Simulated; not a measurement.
**Mg2Pd(001) (I4/mmm bulk, the cell from a database of computed structures, not from a measurement, 8 atomic planes (those closer than 0.6 Å count as one), 12 Å, Mg-terminated, slab composition Mg3Pd): images, spectra and barriers**

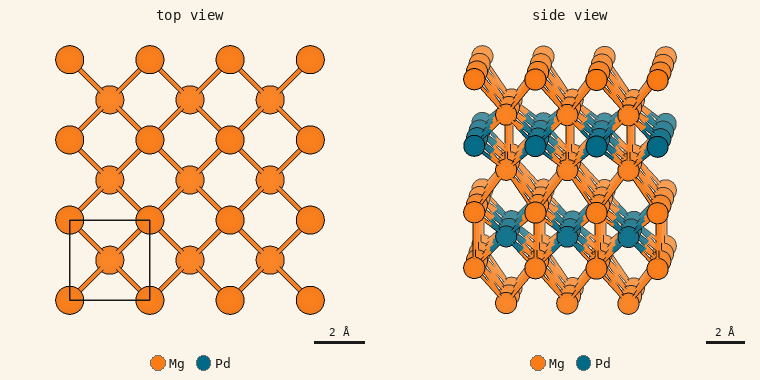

The relaxed structure from above and from the side.

These are results of an electronic-structure code, DFT PBEsol, scalar-relativistic, plane waves, PAW, not measurements. Cutoff 420 eV, 15 × 15 k-points, Gaussian smearing 0.1 eV, dipole correction. The slab is a cut without reconstruction beyond its cell, at the source's lattice constants, with its lower half held fixed and the rest relaxed. No spin polarisation. The run couldn't confirm all of its levels under its output density. The run warns that the functional's potential is rough in the thin density of the vacuum, where the tip is; weak contrasts and barriers may feel it.

The STM signal is simulated in the Tersoff–Hamann approximation. Bias windows are sharp sums over the levels of the k mesh.

The calculation's input:

```yaml
crystal:
  lattice:
    - [3.2400518, 0.0, 0.0]
    - [0.0, 3.2400518, 0.0]
    - [0.0, 0.0, 32.152386196]
  atoms:
    - { symbol: Mg, position: [0.5, 0.5, 0.3110189066] }
    - { symbol: Mg, position: [0.0, 0.0, 0.3754669919] }
    - { symbol: Pd, position: [0.5, 0.5, 0.421621477] }
    - { symbol: Mg, position: [0.0, 0.0, 0.467775962] }
    - { symbol: Mg, position: [0.5, 0.5, 0.53231457] }
    - { symbol: Pd, position: [0.0, 0.0, 0.5781413428] }
    - { symbol: Mg, position: [0.5, 0.5, 0.6237555976] }
    - { symbol: Mg, position: [0.0, 0.0, 0.6886936543] }
basis:
  ecutwfc: 420.0
  fft_grid_basis: typed
kpoints:
  mp_grid: { grid: [15, 15, 1] }
hamiltonian:
  xc: pbesol
scf:
  occupations: { method: gaussian, width: 0.1 }
output:
  forces: true
  eigenvalues: true
  band_densities:
    - { e_range: [-2.0, -1.0] }
    - { e_range: [-1.0, -0.5] }
    - { e_range: [-0.5, -0.25] }
    - { e_range: [-0.25, 0.0] }
    - { e_range: [0.0, 0.25] }
    - { e_range: [0.25, 0.5] }
    - { e_range: [0.5, 1.0] }
    - { e_range: [1.0, 1.5] }
  band_residual_tolerance: 1.0e-05
  write_potential: true
  elf: true
  write_density: true
  volumetric_format: npy
efield:
  axis: 3
  dipole_correction: true
  ramp_width: 0.04
checkpoint:
  read: start.run
  write: ck
  compress: false
  write_wavefunctions: false
  write_every: 100000
```

Launched as:

```sh
dft run input.yaml --threads 1 --pin off --max-ram 2211MiB --backend cpu --events-out ev --progress --plain --runs-dir out
```

This last single point, started from the relaxation's saved density, took 110 s on 1 thread of Arm Neoverse V1, on a shared host, peak memory 0.74 GiB.

### 1. One image

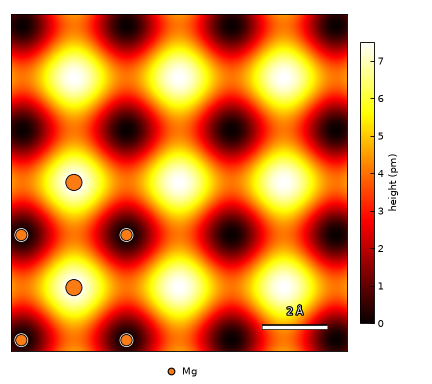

Constant-current image at a set point of 7.4 × 10⁻⁴ e/Å³ of this surface, sample bias −2.00 V. The atoms seen from above are drawn over one corner (deeper ones smaller).

Question: What lies under the maxima and minima of this image?

Answer: The brightest spots lie over the top Mg atoms; the darkest points are over the sites above the Mg atoms 2.1 Å below the top plane. The corrugation is 8 pm at a mean tip height of 3.0 Å. So weak a contrast (8 pm) depends on the k-mesh and on the tip.

### 2. Approach curves

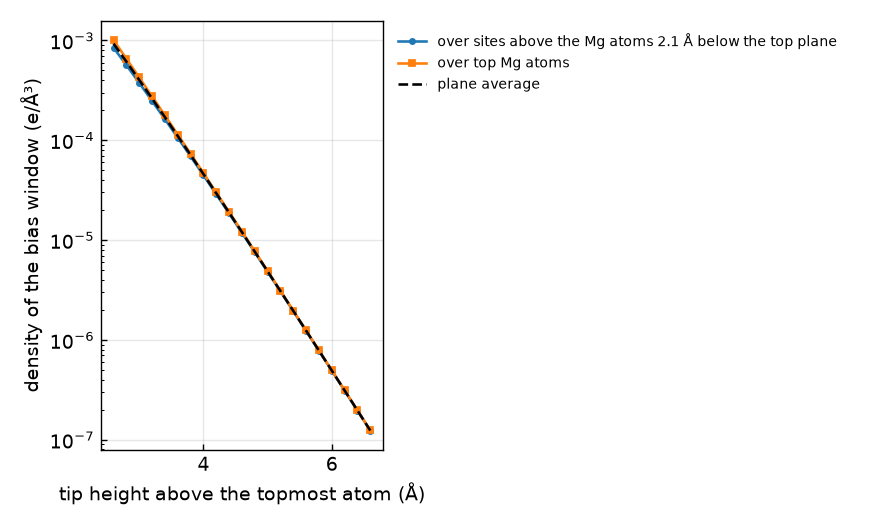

Approach curves over this surface at a sample bias of −1.00 V.

Question: How fast does the current decay, and what apparent barrier height does that imply?

Answer: Near 4 Å the plane average falls as exp(−2.21 z/Å), a factor of 9.1 per ångström, which gives an apparent barrier of 4.6 eV (0.952 eV Å² times the slope squared). The vacuum level lies 3.38 eV above zero bias. The apparent barrier is above 3.38 eV. At 4 Å the 0.25 eV of states nearest the highest filled state carry 4 % of the density. The value exceeds even the 4.38 eV between the vacuum level and the deepest states of the window, so their depth alone doesn't explain it. States away from the zone centre decay faster, since their momentum along the surface adds to the barrier, and that may account for the rest.

### 3. States by depth

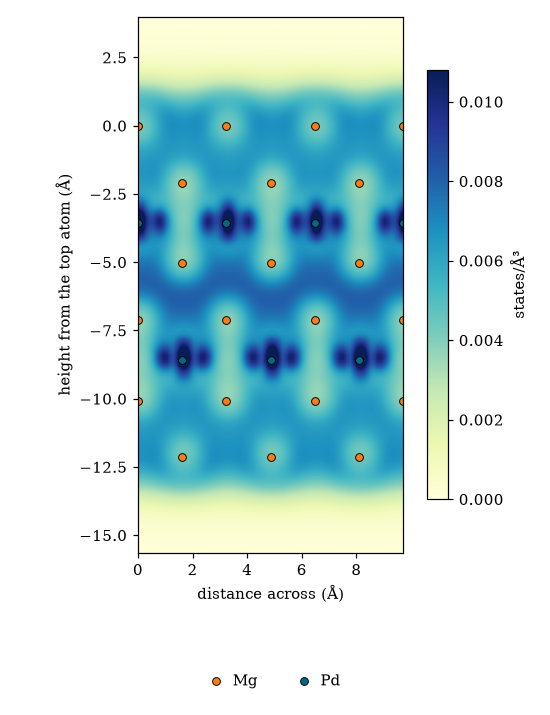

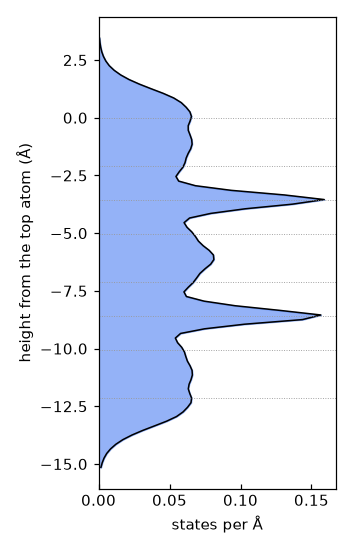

Density of all states between −0.50 and −0.25 eV (zero: the Fermi level) of this surface: side view, averaged along the second cell vector, and the full density summed over planes, the part near the nuclei included (dotted lines mark the atomic planes).

The first picture shows the smooth PAW orbitals' density alone, which lacks about 10 % of these states' charge, near the nuclei; the shares below count all of it.

Question: Where in the slab do these states sit?

Answer: The window holds 1.1 states per cell. Shares by plane (space cut midway between planes), top to bottom: Mg 15 %, Mg 10 %, Pd 14 %, Mg 10 %, Mg 11 %, Pd 15 %, Mg 10 %, Mg 15 %; the outer planes' shares include the vacuum, and density in a gap between layers is shared out between the planes on either side.

### 4. Bias series

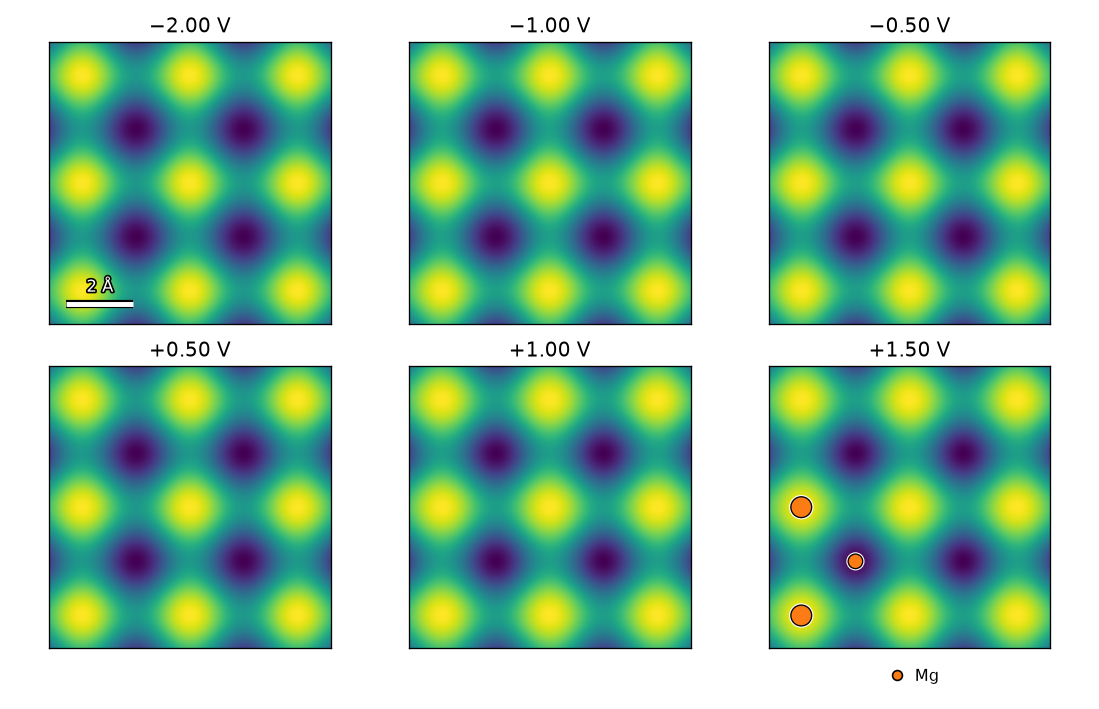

Constant-current images of this surface at 6 sample biases, each on its own colour scale; the last has the atoms seen from above drawn over one corner (deeper ones smaller).

Question: How do the images change with bias?

Answer:
| bias | set point (e/Å³) | corrugation | brightest over |
| --- | --- | --- | --- |
| −2.00 V | 2.5 × 10⁻⁴ | 5 pm | top Mg atoms |
| −1.00 V | 1.4 × 10⁻⁴ | 4 pm | top Mg atoms |
| −0.50 V | 6.1 × 10⁻⁵ | 7 pm | top Mg atoms |
| +0.50 V | 2.6 × 10⁻⁴ | 12 pm | top Mg atoms |
| +1.00 V | 6.7 × 10⁻⁴ | 20 pm | top Mg atoms |
| +1.50 V | 1.5 × 10⁻³ | 21 pm | top Mg atoms |

The slab has states at the Fermi level, so this model gives a current down to small biases. Its work function (top face) is 3.38 eV.

The weakest contrasts here depend on the k mesh and on the tip.
